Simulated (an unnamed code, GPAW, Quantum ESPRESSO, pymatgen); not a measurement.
# GePt: relaxed cells against the measured structure, part 2 of 2

The experiment: a structure determination of GePt (Acta Crystallographica B (24,1968-38,1982) 29 1991 1973; from the Crystallography Open Database) gives coordinates of symmetry Pnma and, in the standard setting, a = 5.7190 Å, b = 3.6970 Å, c = 6.0840 Å; the temperature isn't stated. Of 1 other database entry left by a screen for date, conditions and known doubts (one for each paper, copies merged, outliers from papers on other subjects dropped), 1 agrees within 0.3 % on the edges; its volume differs by +0.4 %. The paper may order the axes otherwise. The calculations give a static lattice, without the thermal and zero-point expansion that the measured cell holds, so a cell somewhat smaller than measured can be the better one. The base settings aren't converged: a denser mesh moves the PBE edges by up to 0.22 %. How near does each level of theory come, and at what cost?

Plane-wave DFT relaxations.

So far, conv a (Å): step 2 (PBE, the base run) 5.82; step 3 (PBEsol) 5.73; step 4 (r2SCAN, cutoff 500 eV) 5.77; step 5 (PBE-D3(BJ)) 5.76.

## 6. PBE-D4

Level of this step: DFT, PBE-D4, plane waves, PAW files of the set soft_1, scalar-relativistic, no spin, cell and ions relaxed at zero pressure, no thermal or zero-point expansion; PAW set soft_1 (unnamed code).

Semilocal functionals miss long-range dispersion, so an attractive term is added, which should shrink the cell. D4 scales its coefficients with the atomic charges, which D3 doesn't.

The input, input.yaml:

```yaml
crystal:
  lattice:
    - [5.719, 0.0, 0.0]
    - [0.0, 3.697, 0.0]
    - [0.0, 0.0, 6.084]
  atoms:
    - { symbol: Ge, position: [0.185, 0.25, 0.59] }
    - { symbol: Ge, position: [0.315, 0.75, 0.09] }
    - { symbol: Ge, position: [0.685, 0.25, 0.91] }
    - { symbol: Ge, position: [0.815, 0.75, 0.41] }
    - { symbol: Pt, position: [0.9995, 0.25, 0.1908] }
    - { symbol: Pt, position: [0.5005, 0.75, 0.6908] }
    - { symbol: Pt, position: [0.4995, 0.25, 0.3092] }
    - { symbol: Pt, position: [0.0005, 0.75, 0.8092] }
kpoints:
  mp_grid: { grid: [6, 9, 6] }
scf:
  occupations: { method: fermi_dirac, width: 0.05 }
hamiltonian:
  xc: pbe
  pseudopotentials: { kind: paw, paw: { folder: soft_1 } }
  dispersion: d4
relax:
  f_tol: 0.01
  max_steps: 60
  cell: { stress_tol: 0.02 }
output:
  forces: true
  stress: true
```

Launch:

```sh
dft run input.yaml --threads 4 --pin off --max-ram 16384MiB --backend cpu --events-out ev --progress --plain --runs-dir out
```

Numbers of over 12 decimals in the logs are rounded to 6 here.

Log:

```text
[...]
Crystal: 8 atoms, lattice volume = 128.635 Å³
Basis set: ecut = 420 eV, 2527 PW (Γ), exchange–correlation on 80×50×90 points (8 copies of the dense FFT grid, shifted against one another)
Bands: 77, of which v1, the nominal top of the filled ones, is band 64 counted from 1 (63 counted from 0)
Symmetry: 8 space group operations
[...]
k-points: 80 of 324
[...]
atoms:
    - { symbol: Ge, position: [0.184690, 0.25, 0.587371] }
    - { symbol: Ge, position: [0.315310, 0.750000, 0.087371] }
    - { symbol: Ge, position: [0.684690, 0.25, 0.912629] }
    - { symbol: Ge, position: [0.815310, 0.750000, 0.412629] }
    - { symbol: Pt, position: [1.000950, 0.25, 0.191356] }
    - { symbol: Pt, position: [0.499050, 0.750000, 0.691356] }
    - { symbol: Pt, position: [0.500950, 0.25, 0.308644] }
    - { symbol: Pt, position: [-0.000950189, 0.750000, 0.808644] }
[key lines of the parts left out:]
SCF converged after 7 iterations
Free energy (F): -67286.962755 eV
Fermi energy:    17.648779 eV
P = ⅓ Tr σ = 0.0046 GPa (0.046 kbar)
```

Run time: 73 s. Hardware: 4 threads of Arm Neoverse V1, shared host; peak memory 0.99 GiB; 4.8 min of CPU time.

Conventional cell: a = 5.7692 Å (+0.88 %), b = 3.7054 Å (+0.23 %), c = 6.1188 Å (+0.57 %); volume 16.350 Å³ an atom.

PBE-D4: volume error +1.7 %, against +5.0 % for PBE; the edges move by 1.17 % at most.

## 7. r2SCAN+rVV10

A dispersion term is added to r2SCAN, to see how much it pulls the cell in. rVV10 is a nonlocal functional of the density, not a sum over atom pairs. The cutoff is 500 eV.

input.yaml: that of step 6 with these lines changed.

```diff
@@ -19,5 +19,5 @@
 hamiltonian:
-  xc: pbe
+  xc: r2scan
   pseudopotentials: { kind: paw, paw: { folder: soft_1 } }
-  dispersion: d4
+  dispersion: rvv10
 relax:
```

Log:

```text
[...]
Crystal: 8 atoms, lattice volume = 128.635 Å³
Basis set: ecut = 500 eV, 3251 PW (Γ), exchange–correlation on 192×128×200 points (64 copies of the dense FFT grid, shifted against one another)
Bands: 77, of which v1, the nominal top of the filled ones, is band 64 counted from 1 (63 counted from 0)
Symmetry: 8 space group operations
[...]
k-points: 80 of 324
[...]
atoms:
    - { symbol: Ge, position: [0.186087, 0.250000, 0.587104] }
    - { symbol: Ge, position: [0.313913, 0.75, 0.087104] }
    - { symbol: Ge, position: [0.686087, 0.250000, 0.912896] }
    - { symbol: Ge, position: [0.813913, 0.75, 0.412896] }
    - { symbol: Pt, position: [0.997934, 0.250000, 0.192764] }
    - { symbol: Pt, position: [0.502066, 0.75, 0.692764] }
    - { symbol: Pt, position: [0.497934, 0.250000, 0.307236] }
    - { symbol: Pt, position: [0.00206572, 0.75, 0.807236] }
[key lines of the parts left out:]
SCF converged after 6 iterations
Free energy (F): -67351.840612 eV
Fermi energy:    17.695121 eV
P = ⅓ Tr σ = 0.0026 GPa (0.026 kbar)
```

The job ended after 3.6 min (4 threads; peak memory 1.4 GiB).

Conventional cell: a = 5.7478 Å (+0.50 %), b = 3.6968 Å (-0.01 %), c = 6.1092 Å (+0.41 %); volume 16.226 Å³ an atom.

r2SCAN+rVV10: volume error +0.9 %, against +2.1 % for r2SCAN; the edges move by 0.43 % at most.

## 8. PBE-D3(BJ) (QE, GBRV)

PBE-D3(BJ) is run once more in Quantum ESPRESSO, as an independent check.

The input, pw.in:

```
&control
  calculation = 'vc-relax'
  pseudo_dir = './'
  outdir = './tmp'
  disk_io = 'none'
  tstress = .true.
  tprnfor = .true.
  forc_conv_thr = 3.89e-04
  etot_conv_thr = 1.0e-4
  nstep = 60
/
&system
  ibrav = 0
  nat = 8
  ntyp = 2
  ecutwfc = 40
  ecutrho = 240
  occupations = 'smearing'
  smearing = 'fd'
  degauss = 0.00367
  vdw_corr = 'dft-d3'
  dftd3_version = 4
  dftd3_threebody = .false.
/
&electrons
  conv_thr = 4.0e-08
  mixing_beta = 0.4
  electron_maxstep = 120
/
&ions
/
&cell
  press_conv_thr = 0.15
/
ATOMIC_SPECIES
  Ge 72.630 ge_pbe_v1.4.uspp.F.UPF
  Pt 195.084 pt_pbe_v1.4.uspp.F.UPF
CELL_PARAMETERS angstrom
  5.71900000 0.00000000 0.00000000
  0.00000000 3.69700000 0.00000000
  0.00000000 0.00000000 6.08400000
ATOMIC_POSITIONS crystal
  Ge 0.18500000 0.25000000 0.59000000
  Ge 0.31500000 0.75000000 0.09000000
  Ge 0.68500000 0.25000000 0.91000000
  Ge 0.81500000 0.75000000 0.41000000
  Pt 0.99950000 0.25000000 0.19080000
  Pt 0.50050000 0.75000000 0.69080000
  Pt 0.49950000 0.25000000 0.30920000
  Pt 0.00050000 0.75000000 0.80920000
K_POINTS automatic
  6 9 6 0 0 0
```

Launch:

```sh
OMP_NUM_THREADS=1 mpirun -n 4 pw.x -nk 4 -in pw.in > pw.x.log
```

Log:

```text
Program PWSCF v.7.5 starts

     This program is part of the open-source Quantum ESPRESSO suite
     for quantum simulation of materials; please cite
         "P. Giannozzi et al., J. Phys.:Condens. Matter 21 395502 (2009);
         "P. Giannozzi et al., J. Phys.:Condens. Matter 29 465901 (2017);
         "P. Giannozzi et al., J. Chem. Phys. 152 154105 (2020);
          URL
     in publications or presentations arising from this work. More details at

[...]
0.00000000  -0.00000045   0.00000000            0.00       -0.07        0.00
   0.00000000   0.00000000  -0.00000089            0.00        0.00       -0.13

     Message from routine punch:
     Nothing written, as per user request (disk_io='none')

     [... timings left out ...]
=------------------------------------------------------------------------------=
   JOB DONE.
=------------------------------------------------------------------------------=
[key lines of the parts left out:]
!    total energy              =   -1697.97783570 Ry
the Fermi energy is    17.4178 ev
convergence has been achieved in  11 iterations
```

Conventional cell: a = 5.7518 Å (+0.57 %), b = 3.6972 Å (0.00 %), c = 6.0988 Å (+0.24 %); volume 16.212 Å³ an atom.

PBE-D3(BJ) (QE, GBRV): volume error +0.8 %, against +1.3 % for PBE-D3(BJ); the edges move by 0.18 % at most.

## 9. Side by side

| run | Δa (%) | Δb (%) | Δc (%) | ΔV (%) | largest atom shift from the start (Å) | wall time |
| --- | --- | --- | --- | --- | --- | --- |
| PBE | +1.84 | +1.41 | +1.66 | +5.0 | 0.016 | 2.1 min |
| PBEsol | +0.28 | +0.23 | +0.12 | +0.6 | 0.010 | 70 s |
| r2SCAN | +0.89 | +0.35 | +0.85 | +2.1 | 0.025 | 2.9 min |
| PBE-D3(BJ) | +0.75 | +0.15 | +0.42 | +1.3 | 0.016 | 91 s |
| PBE-D4 | +0.88 | +0.23 | +0.57 | +1.7 | 0.016 | 73 s |
| r2SCAN+rVV10 | +0.50 | -0.01 | +0.41 | +0.9 | 0.019 | 3.6 min |
| PBE-D3(BJ) (QE, GBRV) | +0.57 | 0.00 | +0.24 | +0.8 | 0.016 | – |

Shifts are changes of fractional coordinates times the final cell. The unnamed code times are on 4 threads of Arm Neoverse V1, shared host.

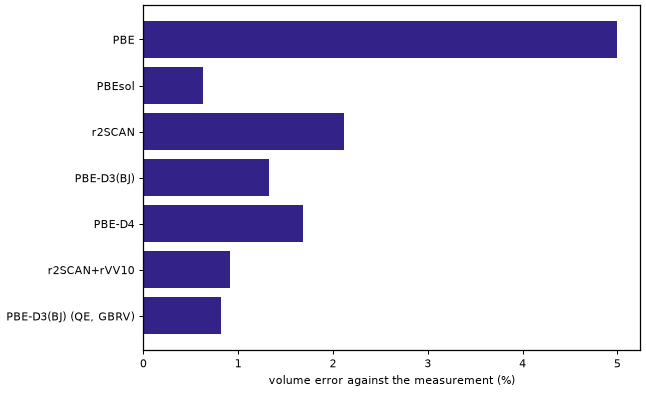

Volume error of each run; bars to the left are cells smaller than measured.

## 10. What came out

| Property | Result |
| --- | --- |
| measured volume | 16.079 Å³ an atom |
| range over the levels shown, base settings | +0.6 to +5.0 % |
| a, PBEsol | 5.7348 Å (measured 5.7190 Å) |
| b, PBEsol | 3.7055 Å (measured 3.6970 Å) |
| c, PBEsol | 6.0914 Å (measured 6.0840 Å) |

What this shows: Among the levels shown here at base settings, second runs of a level in another program or with other potentials apart, nearest the measured volume is PBEsol (+0.6 %) and furthest PBE (+5.0 %). Thermal and zero-point motion add to the measured volume, from a few tenths of a percent in stiff or open networks to a few percent in soft salts, soft metals and crystals of the lightest elements, and a static lattice lacks it, so the fair target lies somewhat below the measured value, by an amount that wasn't calculated. The other entries differ from the reference by up to 0.4 % in volume. The order among levels that lie close together is therefore not settled, and convergence was looked at for the base level at most. Dispersion changes the volume by -3.7 points in PBE-D3(BJ), -3.3 points in PBE-D4 and -1.2 points in r2SCAN+rVV10. Pairwise terms ignore metallic screening; in a metal they tend to overbind, and a gain from them may be a cancelling of errors. PBE-D3(BJ) (QE, GBRV) lands -0.5 points from the PBE-D3(BJ) run in the unnamed code; its own cutoff and mesh weren't tested. A further PBE run with a denser mesh moved an edge by 0.22 % and the volume by 0.0 %, so the base settings aren't converged to better than that, and agreement or rank within it isn't safe. No run shown here has spin-orbit coupling, which can matter for elements this heavy. Among the unnamed-code levels shown, wall times run from 70 s (PBEsol) to 3.6 min (r2SCAN+rVV10); they depend on the number of relaxation steps and on a shared host as well as on the functional. The series held 18 more runs that this account leaves out, of which 6 used unsound settings on purpose and 1 other didn't finish. Further levels at base settings are among them, so «nearest», «furthest» and the ranges hold for the levels shown alone.

[Logs are printed without paths, hosts, clocks, repeated set-up lines and the standing remarks that a program may print on its own settings, such as how far it seeks lower states.]

[Hosts, paths, dates, database ids (printed as entryN), source tags and the programs' standing remarks are cut or masked in the printed files.]

[Quantum ESPRESSO's closing line is left out.]
